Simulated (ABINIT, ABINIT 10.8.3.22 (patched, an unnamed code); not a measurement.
# BP (F-43m): changed settings of a GW run in ABINIT

A base run on BP (F-43m), then changed inputs.

Method: PBE and many-body steps on it, plane waves, in ABINIT 10.8.3.22 (patched build).

## (1) Starting point

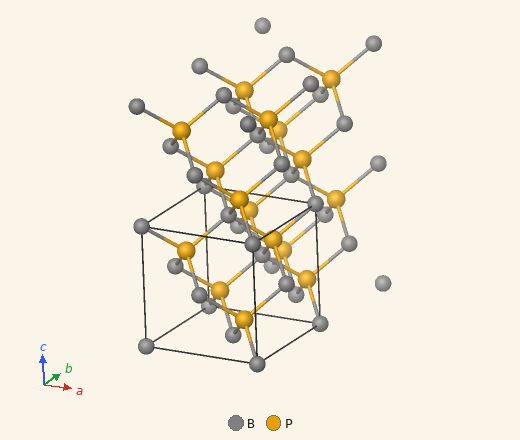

The cell as given, slightly off an axis (boron grey, phosphorus orange). 1×2×2 cells are drawn. This picture shows the conventional cell, with its axes. Bonds to atoms that aren't drawn are left out. Some periodic images of atoms are drawn too.

The cell and positions come from the Crystallography Open Database and are kept as given unless a step says otherwise.

## (2) Screening, 6×6×6 mesh, 25 bands, screening to 114.3 eV

This step: ABINIT 10.8.3.22 (patched build); RPA screening on PBE, plane waves, norm-conserving pseudopotentials.

The RPA dielectric matrix is built and inverted for each q.

run.abi

```
acell 3*1.0 Angstrom
rprim 
  0.000000000000 2.269000000000 2.269000000000
  2.269000000000 0.000000000000 2.269000000000
  2.269000000000 2.269000000000 0.000000000000
ntypat 2
znucl 5 15
natom 2
typat 1 2
xred 
  0.000000000000 0.000000000000 0.000000000000
  0.250000000000 0.250000000000 0.250000000000
pp_dirpath "pseudos"
pseudos "B.upf, P.upf"
ecut 34
ngkpt 6 6 6
nshiftk 1
shiftk 0 0 0
kptopt 1
chksymbreak 0
istwfk *1
occopt 1
irdwfk 1
optdriver 3
nband 25
ecuteps 4.2
inclvkb 2
awtr 1
symchi 1
indata_prefix "in"
outdata_prefix "out"
tmpdata_prefix "tmp"
```

The run is started by

```
abinit run.abi > log
```

Log:

```text
.Version 10.8.3.22 of ABINIT. v10.8.2 released Aug 2026.

 Symmetries : space group F-4 3 m (#216); Bravais cF (face-center cubic)
[... echo of the input left out ...]
== DATASET  1 ==================================================================
-   mpi_nproc: 1, omp_nthreads: -1 (-1 if OMP is not activated)

--- !DatasetInfo
iteration_state: {dtset: 1, }
dimensions: {natom: 2, nkpt: 16, mband: 25, nsppol: 1, nspinor: 1, nspden: 1, mpw: 1524, }
cutoff_energies: {ecut:  34.0, pawecutdg:  -1.0, }
electrons: {nelect:   8.00000000E+00, charge:   0.00000000E+00, occopt:   1.00000000E+00, tsmear:   1.00000000E-02, }

 SCREENING: Calculation of the susceptibility and dielectric matrices

 Based on a program developped by R.W. Godby, V. Olevano, G. Onida, and L. Reining.
 Incorporated in ABINIT by V. Olevano, G.-M. Rignanese, and M. Torrent.
.Using double precision arithmetic ; gwpc =  8

[... cell and pseudopotentials left out ...]
--------------------------------------------------------------------------------

 ==== K-mesh for the wavefunctions ====
 Number of points in the irreducible wedge :    16
[... list of points left out ...]
 Together with 24 symmetry operations and time-reversal symmetry
 yields   216 points in the full Brillouin Zone.

 ==== Q-mesh for the screening function ====
 Number of points in the irreducible wedge :    16
[... list of points left out ...]
 Together with 24 symmetry operations and time-reversal symmetry
 yields   216 points in the full Brillouin Zone.

 setmesh: FFT mesh size selected  =    24x   24x   24
          total number of points  =        13824

 vcoul_init : cutoff-mode = AUXILIARY_FUNCTION
 q-points for optical limit:   1
     1)      0.000010    0.000020    0.000030

- screening: taking advantage of time-reversal symmetry
- Maximum band index for partially occupied states nbvw = 4
- Remaining bands to be divided among processors   nbcw = 21
- Number of bands treated by each node ~21

 Number of electrons calculated from density =    8.0000; Expected =    8.0000
 average of density, n =  0.050741
 r_s =    1.6757
 omega_plasma =   21.7288 [eV]

 calculating chi0 at frequencies [eV] :
  1    0.000000E+00    0.000000E+00
  2    0.000000E+00    2.172879E+01

--------------------------------------------------------------------------------
  q-point number  1        q = ( 0.000000, 0.000000, 0.000000) [r.l.u.]
--------------------------------------------------------------------------------
[... chi0 elements left out ...]
 For q-point:  0.000010 0.000020 0.000030
  dielectric constant =   9.7275
  dielectric constant without local fields =  10.6448

  Average fulfillment of the sum rule on Im[epsilon] for q-point    1 :     54.66  [%]
[... wings left out ...]
  q-point number  2        q = ( 0.166667, 0.000000, 0.000000) [r.l.u.]
--------------------------------------------------------------------------------
[... chi0 elements left out ...]
  Average fulfillment of the sum rule on Im[epsilon] for q-point    2 :     84.65  [%]

 [... 14 further q-points ...]
```

It took 16 s on 1 MPI rank of Arm Neoverse V2, shared host; peak memory 0.16 GiB.

This step gave:

```
ε∞ with local fields, on this mesh, along the program's q direction : 9.727
the same without local fields                                       : 10.64
plasma frequency                                                    : 21.73 eV
plane waves in the screening matrix                                 : 59
```

Local fields lower ε∞ by 9 %.

## (3) Base

The self-energy is evaluated for the states that the input lists, and the levels follow from it, in one-shot runs by the linearised quasiparticle equation.

This step: G0W0 on PBE, plane waves, norm-conserving pseudopotentials.

Changes to run.abi since step 2:

```diff
@@ -23,8 +23,17 @@
 irdwfk 1
-optdriver 3
+optdriver 4
 nband 25
+gwcalctyp 0
+ecutsigx 34
+symsigma 1
+nkptgw 2
+kptgw 
+  0.0000000000 0.0000000000 0.0000000000
+  0.5000000000 0.5000000000 0.0000000000
+bdgw 
+  2 7
+  3 6
 ecuteps 4.2
-inclvkb 2
-awtr 1
-symchi 1
+irdscr 1
+ppmodel 1
 indata_prefix "in"
```

The run is started by

```
abinit run.abi > log
```

Log:

```text
.Version 10.8.3.22 of ABINIT. v10.8.2 released Aug 2026.

 Symmetries : space group F-4 3 m (#216); Bravais cF (face-center cubic)
[... echo of the input left out ...]
== DATASET  1 ==================================================================
-   mpi_nproc: 1, omp_nthreads: -1 (-1 if OMP is not activated)

--- !DatasetInfo
iteration_state: {dtset: 1, }
dimensions: {natom: 2, nkpt: 16, mband: 25, nsppol: 1, nspinor: 1, nspden: 1, mpw: 1524, }
cutoff_energies: {ecut:  34.0, pawecutdg:  -1.0, }
electrons: {nelect:   8.00000000E+00, charge:   0.00000000E+00, occopt:   1.00000000E+00, tsmear:   1.00000000E-02, }

 SIGMA: Calculation of the GW corrections

 Based on a program developped by R.W. Godby, V. Olevano, G. Onida, and L. Reining.
 Incorporated in ABINIT by V. Olevano, G.-M. Rignanese, and M. Torrent.
.Using double precision arithmetic ; gwpc =  8

[... cell and pseudopotentials left out ...]
--------------------------------------------------------------------------------

 ==== K-mesh for the wavefunctions ====
 Number of points in the irreducible wedge :    16
[... list of points left out ...]
 Together with 24 symmetry operations and time-reversal symmetry
 yields   216 points in the full Brillouin Zone.

 ==== Q-mesh for screening function ====
 Number of points in the irreducible wedge :    16
[... list of points left out ...]
 Together with 24 symmetry operations and time-reversal symmetry
 yields   216 points in the full Brillouin Zone.

 vcoul_init : cutoff-mode = AUXILIARY_FUNCTION
 q-points for optical limit:   1
     1)      0.000010    0.000020    0.000030
 setmesh: FFT mesh size selected  =    32x   32x   32
          total number of points  =        32768

 Number of electrons calculated from density =    8.0000; Expected =    8.0000
 average of density, n =  0.050741
 r_s =    1.6757
 omega_plasma =   21.7288 [eV]

 === KS Band Gaps ===
  >>>> For spin  1
   Minimum direct gap =   3.4068 [eV], located at k-point      :   0.0000  0.0000  0.0000
   Fundamental gap    =   1.3473 [eV], Top of valence bands at :   0.0000  0.0000  0.0000
                                       Bottom of conduction at :   0.5000  0.5000  0.0000
 SIGMA fundamental parameters:
 PLASMON POLE MODEL  1
 number of plane-waves for SigmaX                 1459
 number of plane-waves for SigmaC and W             59
 number of plane-waves for wavefunctions          1459
 number of bands                                    25
 number of independent spin polarizations            1
 number of spinorial components                      1
 number of k-points in IBZ                          16
 number of q-points in IBZ                          16
 number of symmetry operations                      24
 number of k-points in BZ                          216
 number of q-points in BZ                          216
 number of frequencies for dSigma/dE                 9
 frequency step for dSigma/dE [eV]                0.25
 number of omega for Sigma on real axis              0
 max omega for Sigma on real axis  [eV]           0.00
 zcut for avoiding poles [eV]                     0.10

 EPSILON^-1 parameters (SCR file):
 dimension of the eps^-1 matrix on file             59
 dimension of the eps^-1 matrix used                59
 number of plane-waves for wavefunctions          1459
 number of bands                                    25
 number of q-points in IBZ                          16
 number of frequencies                               2
 number of real frequencies                          1
 number of imag frequencies                          1

 matrix elements of self-energy operator (all in [eV])

 Perturbative Calculation

--- !SelfEnergy_ee
iteration_state: {dtset: 1, }
kpoint     : [   0.000,    0.000,    0.000, ]
spin       : 1
KS_gap     :    3.407
QP_gap     :    4.234
Delta_QP_KS:    0.827
data: !SigmaeeData |
     Band     E0 <VxcDFT>   SigX SigC(E0)      Z dSigC/dE  Sig(E)    E-E0       E
        2   7.266 -13.300 -15.048   1.667   0.797  -0.255 -13.364  -0.065   7.201
        3   7.266 -13.300 -15.048   1.667   0.797  -0.255 -13.364  -0.065   7.201
        4   7.266 -13.300 -15.048   1.667   0.797  -0.255 -13.364  -0.065   7.201
        5  10.672 -12.025  -7.238  -3.832   0.798  -0.253 -11.262   0.763  11.435
        6  10.672 -12.025  -7.238  -3.832   0.798  -0.253 -11.262   0.763  11.435
        7  10.672 -12.025  -7.238  -3.832   0.798  -0.253 -11.262   0.763  11.435

--- !SelfEnergy_ee
iteration_state: {dtset: 1, }
kpoint     : [   0.500,    0.500,    0.000, ]
spin       : 1
KS_gap     :    5.461
QP_gap     :    6.336
Delta_QP_KS:    0.875
data: !SigmaeeData |
     Band     E0 <VxcDFT>   SigX SigC(E0)      Z dSigC/dE  Sig(E)    E-E0       E
        3   3.152 -12.497 -15.992   3.030   0.776  -0.288 -12.858  -0.361   2.791
        4   3.152 -12.497 -15.992   3.030   0.776  -0.288 -12.858  -0.361   2.791
        5   8.613 -10.826  -6.523  -3.667   0.809  -0.237 -10.312   0.514   9.127
        6   8.933 -10.680  -6.271  -3.703   0.814  -0.229 -10.106   0.574   9.507

== END DATASET(S) ==============================================================
================================================================================

 -outvars: echo values of variables after computation  --------
           etotal      0.0000000000E+00
            nband          25
             nkpt          16
          spgroup         216
 [... the other variables as echoed above ...]

 Calculation completed.
```

Wall time 2.9 s (1 MPI rank); peak memory 0.16 GiB.

This step gave:

| Item | Value |
| --- | --- |
| G0W0 gap on the points computed | 1.926 eV |
| starting gap on the mesh | 1.347 eV |
| k of the valence top | 0, 0, 0 |
| k of the conduction bottom | 0.5, 0.5, 0 |
| Z at the valence top | 0.797 |
| Z at the conduction bottom | 0.809 |
| least direct G0W0 gap on the computed points | 4.234 eV |

The gap on the mesh goes from 1.35 eV to 1.93 eV, a correction of +0.58 eV.

## (4) Fewer bands in the self-energy

Changes to run.abi since step 3:

```diff
@@ -24,3 +24,3 @@
 optdriver 4
-nband 25
+nband 23
 gwcalctyp 0
```

The run is started by

```
abinit run.abi > log
```

Log:

```text
.Version 10.8.3.22 of ABINIT. v10.8.2 released Aug 2026.

 Symmetries : space group F-4 3 m (#216); Bravais cF (face-center cubic)
[... echo of the input left out ...]
== DATASET  1 ==================================================================
-   mpi_nproc: 1, omp_nthreads: -1 (-1 if OMP is not activated)

--- !DatasetInfo
iteration_state: {dtset: 1, }
dimensions: {natom: 2, nkpt: 16, mband: 23, nsppol: 1, nspinor: 1, nspden: 1, mpw: 1524, }
cutoff_energies: {ecut:  34.0, pawecutdg:  -1.0, }
electrons: {nelect:   8.00000000E+00, charge:   0.00000000E+00, occopt:   1.00000000E+00, tsmear:   1.00000000E-02, }

 SIGMA: Calculation of the GW corrections

 Based on a program developped by R.W. Godby, V. Olevano, G. Onida, and L. Reining.
 Incorporated in ABINIT by V. Olevano, G.-M. Rignanese, and M. Torrent.
.Using double precision arithmetic ; gwpc =  8

[... cell and pseudopotentials left out ...]
--------------------------------------------------------------------------------

 ==== K-mesh for the wavefunctions ====
 Number of points in the irreducible wedge :    16
[... list of points left out ...]
 Together with 24 symmetry operations and time-reversal symmetry
 yields   216 points in the full Brillouin Zone.

 ==== Q-mesh for screening function ====
 Number of points in the irreducible wedge :    16
[... list of points left out ...]
 Together with 24 symmetry operations and time-reversal symmetry
 yields   216 points in the full Brillouin Zone.

 vcoul_init : cutoff-mode = AUXILIARY_FUNCTION
 q-points for optical limit:   1
     1)      0.000010    0.000020    0.000030
 setmesh: FFT mesh size selected  =    32x   32x   32
          total number of points  =        32768

 Number of electrons calculated from density =    8.0000; Expected =    8.0000
[...]
number of omega for Sigma on real axis              0
 max omega for Sigma on real axis  [eV]           0.00
 zcut for avoiding poles [eV]                     0.10

 EPSILON^-1 parameters (SCR file):
 dimension of the eps^-1 matrix on file             59
 dimension of the eps^-1 matrix used                59
 number of plane-waves for wavefunctions          1459
 number of bands                                    25
 number of q-points in IBZ                          16
 number of frequencies                               2
 number of real frequencies                          1
 number of imag frequencies                          1

 matrix elements of self-energy operator (all in [eV])

 Perturbative Calculation

--- !SelfEnergy_ee
iteration_state: {dtset: 1, }
kpoint     : [   0.000,    0.000,    0.000, ]
spin       : 1
KS_gap     :    3.407
QP_gap     :    4.235
Delta_QP_KS:    0.829
data: !SigmaeeData |
     Band     E0 <VxcDFT>   SigX SigC(E0)      Z dSigC/dE  Sig(E)    E-E0       E
        2   7.266 -13.300 -15.048   1.719   0.797  -0.254 -13.323  -0.024   7.242
        3   7.266 -13.300 -15.048   1.719   0.797  -0.254 -13.323  -0.024   7.242
        4   7.266 -13.300 -15.048   1.719   0.797  -0.254 -13.323  -0.024   7.242
[...]
--- !SelfEnergy_ee
iteration_state: {dtset: 1, }
kpoint     : [   0.500,    0.500,    0.000, ]
spin       : 1
KS_gap     :    5.461
QP_gap     :    6.344
Delta_QP_KS:    0.883
data: !SigmaeeData |
     Band     E0 <VxcDFT>   SigX SigC(E0)      Z dSigC/dE  Sig(E)    E-E0       E
[...]
5   8.613 -10.826  -6.523  -3.621   0.809  -0.236 -10.275   0.551   9.164
        6   8.933 -10.680  -6.271  -3.659   0.814  -0.229 -10.070   0.610   9.543

== END DATASET(S) ==============================================================
================================================================================

 -outvars: echo values of variables after computation  --------
           etotal      0.0000000000E+00
            nband          23
             nkpt          16
          spgroup         216
 [... the other variables as echoed above ...]

 Calculation completed.
```

Run time: 2.8 s. Hardware: 1 MPI rank; peak memory 0.15 GiB.

Numbers from this step:

| Quantity | Value |
| --- | --- |
| G0W0 gap on the points computed | 1.922 eV |
| starting gap on the mesh | 1.347 eV |
| k of the valence top | 0, 0, 0 |
| k of the conduction bottom | 0.5, 0.5, 0 |
| Z at the valence top | 0.797 |
| Z at the conduction bottom | 0.809 |
| least direct G0W0 gap on the computed points | 4.236 eV |

## (5) Contour deformation on a plasmon-pole file

Changes to run.abi since step 4:

```diff
@@ -24,4 +24,4 @@
 optdriver 4
-nband 23
-gwcalctyp 0
+nband 25
+gwcalctyp 2
 ecutsigx 34
@@ -37,3 +37,2 @@
 irdscr 1
-ppmodel 1
 indata_prefix "in"
```

The run is started by

```
abinit run.abi > log
```

Log:

```text
.Version 10.8.3.22 of ABINIT. v10.8.2 released Aug 2026.

 Symmetries : space group F-4 3 m (#216); Bravais cF (face-center cubic)
================================================================================
 Values of the parameters that define the memory need of the present run
     intxc =       0    ionmov =       0      iscf =       7    lmnmax =       6
     lnmax =       6     mgfft =      32  mpssoang =       3    mqgrid =    3001
     natom =       2  nloc_mem =       1    nspden =       1   nspinor =       1
    nsppol =       1      nsym =      24    n1xccc =    2501    ntypat =       2
    occopt =       1   xclevel =       2
-    mband =          25        mffmem =           1         mkmem =          16
       mpw =        1524          nfft =       32768          nkpt =          16
================================================================================
  Rough estimation (10% accuracy) of disk space for files :
================================================================================

--------------------------------------------------------------------------------
------------- Echo of variables that govern the present computation ------------
--------------------------------------------------------------------------------
 -outvars: echo values of preprocessed input variables --------
            acell      1.8897261259E+00  1.8897261259E+00  1.8897261259E+00 Bohr

             bdgw           2       7       3       6
      chksymbreak           0
             ecut      3.40000000E+01 Hartree
          ecuteps      4.20000000E+00 Hartree
         ecutsigx      3.40000000E+01 Hartree
          ecutwfn      3.40000000E+01 Hartree
-          fftalg         112
        gwcalctyp           2
           irdscr           1
[...]
1)      0.000010    0.000020    0.000030
 setmesh: FFT mesh size selected  =    32x   32x   32
          total number of points  =        32768

 Number of electrons calculated from density =    8.0000; Expected =    8.0000
 average of density, n =  0.050741
 r_s =    1.6757
 omega_plasma =   21.7288 [eV]

 === KS Band Gaps ===
  >>>> For spin  1
   Minimum direct gap =   3.4068 [eV], located at k-point      :   0.0000  0.0000  0.0000
   Fundamental gap    =   1.3473 [eV], Top of valence bands at :   0.0000  0.0000  0.0000
                                       Bottom of conduction at :   0.5000  0.5000  0.0000
 SIGMA fundamental parameters:
 CONTOUR DEFORMATION
 number of plane-waves for SigmaX                 1459
 number of plane-waves for SigmaC and W             59
 number of plane-waves for wavefunctions          1459
 number of bands                                    25
 number of independent spin polarizations            1
 number of spinorial components                      1
 number of k-points in IBZ                          16
 number of q-points in IBZ                          16
 number of symmetry operations                      24
 number of k-points in BZ                          216
 number of q-points in BZ                          216
 number of frequencies for dSigma/dE                 9
 frequency step for dSigma/dE [eV]                0.25
 number of omega for Sigma on real axis              0
 max omega for Sigma on real axis  [eV]           0.00
 zcut for avoiding poles [eV]                     0.10

 EPSILON^-1 parameters (SCR file):
 dimension of the eps^-1 matrix on file             59
 dimension of the eps^-1 matrix used                59
 number of plane-waves for wavefunctions          1459
 number of bands                                    25
 number of q-points in IBZ                          16
 number of frequencies                               2
 number of real frequencies                          1
 number of imag frequencies                          1

 matrix elements of self-energy operator (all in [eV])

 Perturbative Calculation

--- !ERROR
message: |
    Fatal error

--- from the log ---
Fatal error
```

The job ended after 1.6 s (1 MPI rank; peak memory 0.13 GiB).

The run stopped with an error after 1.6 s.

The fault put into this input: contour deformation on a plasmon-pole file.

## (6) Side by side

Times are wall times on 1 MPI rank of Arm Neoverse V2, shared host, good to a factor of about two. A run's time includes the screening step that it read.

```tsv
run	mesh	bands	screening cutoff (eV)	DFT gap (eV)	gap on the mesh (eV)	direct (eV)	ε∞ used	time
base	6×6×6	25	114.3	1.347	1.926	4.234	9.73	19 s
fewer bands in the self-energy	6×6×6	23	114.3	1.347	1.922	4.236	9.73	19 s
```

## (7) What came out

```yaml
base: 1.926 eV
fewer_bands_in_the_self_energy: 1.922 eV
known_limits: not at the basis limit
```

What this shows: Fewer bands in the self-energy: −0.004 eV against base (keys changed: nband). Bands and cutoff are finite, so the gap is not at the basis limit. The miss can reach some tenths of an eV and take either sign; the mesh is an error of its own. In the G0W0 runs levels were corrected at 2 k points alone, so a gap called «on the mesh» is the least over those, and an edge elsewhere would be missed. A denser mesh or path gives a starting gap of 1.26 eV: the GW mesh misses a band edge, so its gaps are not the fundamental one.

[Paths, hosts, dates, memory and timing lines, banners, echoed tables and standing remarks are left out of the program output.]

[Logs are printed without paths, hosts, clocks, repeated set-up lines and the standing remarks that a program may print on its own settings, such as how far it seeks lower states.]

[Runs of the session that timed out or met a known fault of the program may be left out.]

[Hosts, paths, dates, database ids (printed as entryN), source tags and the programs' standing remarks are cut or masked in the printed files.]

[G0W0 gaps are taken among the corrected bands and points alone; a level outside them can change the order at an edge.]

[Where the unnamed code stands beside ABINIT at settings called matched, ABINIT's density can come from a denser mesh and the files from another edition; pairs whose starting gaps differed by over 0.03 eV were left out, so agreement reads better than it is.]
